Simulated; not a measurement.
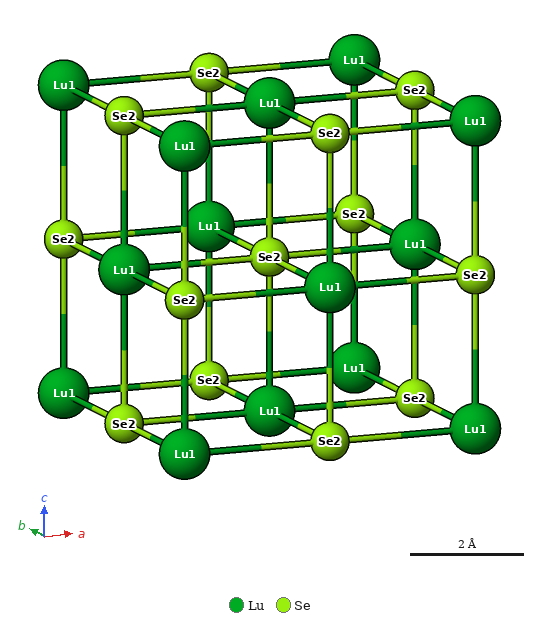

Fig. 1: The structure as given in the input (ball-and-stick view of the cell 4 times as large as that of the calculation, set on its symmetry axes, seen slightly off an axis; atoms are numbered from 1 in the order of the input).

LuSe (charge −0.5): single-point calculation

System: LuSe (Fm-3m, 2 atoms in the cell, total charge −0.5).
Method: DFT PBE, scalar-relativistic, plane waves, PAW, no spin polarisation.

The structure derives from an entry of the Crystallography Open Database. Figures and captions count atoms from 1; the log counts them from 0 in places.

Input:
```yaml
crystal:
  lattice:
    - [0.0, 2.788, 2.788]
    - [2.788, 0.0, 2.788]
    - [2.788, 2.788, 0.0]
  atoms:
    - { symbol: Lu, position: [0.0, 0.0, 0.0] }
    - { symbol: Se, position: [0.5, 0.5, 0.5] }
total_charge: -0.5
basis:
  ecutwfc: 420
  fft_grid_basis: typed
kpoints:
  mp_grid: { grid: [10, 10, 10] }
hamiltonian:
  xc: pbe
  pseudopotentials: { kind: paw }
scf:
  occupations: { method: gaussian, width: 0.05 }
output:
  forces: true
  stress: true
  eigenvalues: true
  bader: true
  write_density: true
  volumetric_format: npy
```

Launch command:
```bash
dft run input.yaml --threads 1 --pin off --max-ram 2560MiB --backend cpu --events-out ev --progress --plain --runs-dir out
```

Log:
```
Engine: dft, aarch64-unknown-linux-gnu
Pseudopotentials: kind: paw
Pseudopotential: Lu, paw, valence charge 25, recommended cutoff 420 eV (normal), Lu.paw
Pseudopotential: Se, paw, valence charge 16, recommended cutoff 420 eV (normal), Se.paw
Functional definition: PBE
  parameter kappa = 0.804
  parameter beta = 0.06672455060314922
  exchange = pbe_x(kappa = kappa, mu = beta*pi^2/3)
  correlation = pbe_c(beta = beta)
Crystal: 2 atoms, lattice volume = 43.342 Å³
Basis set: ecut = 420 eV, 869 PW (Γ), exchange–correlation on 54×54×54 points (8 copies of the dense FFT grid, shifted against one another)
Bands: 25, of which v1, the nominal top of the filled ones, is band 21 counted from 1 (20 counted from 0)
Symmetry: 48 space group operations
Space group: Fm-3m (ITA 225), of the structure as read, at distance tolerance 3.5e-5 Å
k-points: 47 of 1000
Non-local potential: Lu, projectors of the file, l = 0: 3, l = 1: 2, l = 2: 2, l = 3: 3
Non-local potential: Se, projectors of the file, l = 0: 2, l = 1: 2, l = 2: 3, l = 3: 1
PAW form: soft (Blöchl's): semilocal exchange-correlation on the pseudo side does not see the compensation charge
PAW one-centre angular grid: Lu, 590 points (default); XC on 64 Gauss nodes
PAW one-centre angular grid: Se, 590 points (default); XC on 64 Gauss nodes
Initial density: superposition of atomic densities (neutral atoms scaled as one to the charged cell's electrons: chi_scale 0, normalization atom), corrected by the library's trained network
Initial wavefunctions: pseudopotential atomic-orbital guess
Functional: x = pbe(κ = 0.804, μ = 0.2195149727645171), c = pbe(β = 0.06672455060314922)
SCF iter   1: F=—  HF=-20197.235209 eV  |F-HF|=—  |Δ(HF+E_count)|=         —  Δρ=8.08e-2  dr2=2.37e0  ethr=1.77e-3  ⟨swp⟩=5.5  Hψ=5691  notcnv=0
preconditioner: auto → none  [insulator: Δε(μ)=0.071 eV  Ē_g=11.658 eV  σ=0.050 eV  W_gap=0.60  n_scr=14 (ndim 8)  ℏωp=30.6 eV  f_vac=0.000  D(μ)=2.19/eV (n_scr^D=14)  ε∞_Penn≈7.9]
SCF iter   2: F=—  HF=-20196.667993 eV  |F-HF|=—  |Δ(HF+E_count)|=   5.67e-1  Δρ=2.41e-2  dr2=2.44e-1  ethr=1.77e-3  ⟨swp⟩=4.1  Hψ=4067  notcnv=0  defer=11
SCF iter   3: F=—  HF=-20196.314963 eV  |F-HF|=—  |Δ(HF+E_count)|=   3.53e-1  Δρ=1.27e-2  dr2=4.36e-2  ethr=5.87e-4  ⟨swp⟩=3.9  Hψ=3551  notcnv=0  defer=11
SCF iter   4: F=—  HF=-20196.302665 eV  |F-HF|=—  |Δ(HF+E_count)|=   1.23e-2  Δρ=4.19e-3  dr2=2.73e-3  ethr=1.05e-4  ⟨swp⟩=3.0  Hψ=3285  notcnv=0  defer=11
SCF iter   5: F=—  HF=-20196.310742 eV  |F-HF|=—  |Δ(HF+E_count)|=   8.08e-3  Δρ=2.01e-3  dr2=1.63e-3  ethr=6.59e-6  ⟨swp⟩=3.0  Hψ=2954  notcnv=0  defer=11
SCF iter   6: F=—  HF=-20196.310007 eV  |F-HF|=—  |Δ(HF+E_count)|=   7.36e-4  Δρ=8.65e-4  dr2=2.19e-4  ethr=3.93e-6  ⟨swp⟩=2.5  Hψ=2611  notcnv=0  defer=11
SCF iter   7: F=—  HF=-20196.309932 eV  |F-HF|=—  |Δ(HF+E_count)|=   7.47e-5  Δρ=1.04e-4  dr2=1.31e-6  ethr=5.28e-7  ⟨swp⟩=2.5  Hψ=2381  notcnv=0  defer=11
SCF iter   8: F=—  HF=-20196.309931 eV  |F-HF|=—  |Δ(HF+E_count)|=   1.16e-6  Δρ=3.22e-5  dr2=3.29e-7  ethr=3.16e-9  ⟨swp⟩=3.0  Hψ=2519  notcnv=0  defer=11
SCF iter   9: F=-20196.309931 eV  HF=-20196.309931 eV  |F-HF|=6.16e-9  |Δ(HF+E_count)|=   1.45e-7  Δρ=3.84e-6  dr2=3.59e-9  ethr=2.41e-10  ⟨swp⟩=9.6  Hψ=7808  notcnv=0
SCF 1 converged in 9 iterations: F = -20196.309931 eV  dr2 = 3.59e-9
  greatest PAW one-centre occupation: 1.000 electrons in one spin orbital (limit 2), on the Se atom at site 1 (counted from 0), in its partial waves of l = 2
```

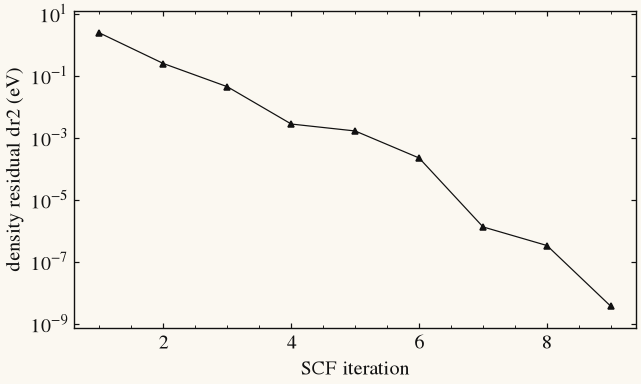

Fig. 2: Convergence of the self-consistent field: density residual dr2 against the SCF iteration. The residual falls at every step.

```
SCF converged after 9 iterations
Free energy (F): -20196.309931 eV
Harris-Foulkes:  -20196.309931 eV  (|F-HF|=6.16e-9)
Internal energy: -20196.307387 eV  (E = F + TS)
E sigma→0 (E₀):  -20196.308659 eV
Entropy (-TS):   -0.002543 eV (-1.272 meV/atom)
Fermi energy:    16.609805 eV
--- Per-component energies (eV) ---
  E_band       = -252.630002
  E_kinetic    = 552.472298
  E_local      = -8555.029912  (includes V_loc(G=0)·N_el)
  E_nonlocal   = -18.405343
  E_hartree    = 3783.276660
  E_xc         = -330.875730
  E_vxc        = -367.819967  (∫ρ·V_xc dr)
  E_paw        = -9286.516692  (= ΣΔE_a)
  E_vpaw       = 569.606477  (= ΣTr[D̂ρ^β])
  E_aug_tail   = -0.000549  (compensation charges beyond the density's cutoff)
  E_ewald      = -6341.228119
  E_smearing   = -0.002543  (= −TS)
  E_closure    = 0.000000  (closes the sum)
  E_deformation_potential = -10.642850  (in the stress; not in F)
  Σ components = -20196.309931   (vs F -20196.309931, Δ=0.00e0)
--- Forces (eV/Å), atoms counted from 1 ---
  atom   1  Lu    -0.00000000     0.00000000     0.00000000
  atom   2  Se     0.00000000    -0.00000000     0.00000000
  max |Σ_I F_I| component: 1.49e-29 eV/Å
--- Stress (GPa, compression-positive) ---
       -4.195942      -0.000000      -0.000000
       -0.000000      -4.195942       0.000000
        0.000000      -0.000000      -4.195942
  P = ⅓ Tr σ = -4.1959 GPa (-41.959 kbar)
--- Band table (eV; the first three rows and the last of 47) ---
  k-point 0: bands = ["-40.9808", "-33.2998", "-33.2998", "-33.2858", "-33.2858", "-33.2858", "-11.6871", "-11.6871", "-11.6871", "0.1548", "10.0618", "10.0618", "10.0618", "10.2220", "10.2616", "10.2616", "10.2616", "13.1040", "13.1040", "13.1040", "15.8993", "15.8993", "15.8993", "16.3171", "16.8696"]
  k-point 1: bands = ["-40.9803", "-33.2998", "-33.2998", "-33.2858", "-33.2858", "-33.2858", "-11.7069", "-11.6884", "-11.6884", "0.2607", "10.0338", "10.0685", "10.0685", "10.2243", "10.2573", "10.2573", "10.2618", "12.3111", "12.7566", "12.7566", "15.9732", "16.1187", "16.1187", "17.1556", "17.3727"]
  k-point 2: bands = ["-40.9790", "-33.2998", "-33.2998", "-33.2858", "-33.2858", "-33.2858", "-11.7581", "-11.6919", "-11.6919", "0.5521", "9.8891", "10.0900", "10.0900", "10.2303", "10.2466", "10.2466", "10.2623", "11.0698", "12.0918", "12.0918", "16.0818", "16.6541", "16.6541", "18.5929", "18.5929"]
  k-point 46: bands = ["-40.9742", "-33.2997", "-33.2992", "-33.2858", "-33.2855", "-33.2853", "-11.8099", "-11.7813", "-11.7560", "1.2533", "9.9565", "10.0800", "10.0947", "10.2269", "10.2297", "10.2385", "10.2646", "10.3570", "10.7353", "10.7856", "16.1902", "17.8281", "18.0150", "19.7410", "20.0155"]
--- Bader charges: 2 sites ---
  site symbol  charge [e]  shift [e]
     0     Lu      1.2803     0.0002
     1     Se     -1.7803     0.0002
  estimated error of the sums over rays = 4.3e-4 e
```

Results in brief:

| quantity | value |
| --- | --- |
| outcome | converged |
| space group (tolerance 0.01 Å) | Fm-3m (225) |
| electrons treated | 41.500 |
| free energy | −20196.3099 eV |
| Fermi energy | 16.610 eV |
| gap on the k-point mesh | none (metallic) |
| pressure | −4.20 GPa |
| largest force (length of the vector) | under 0.001 eV/Å |
| hardware | 1 thread of Arm Neoverse N1, 98 GiB of memory available, shared host |
| wall time | 21 s |
| peak memory | 0.35 GiB |
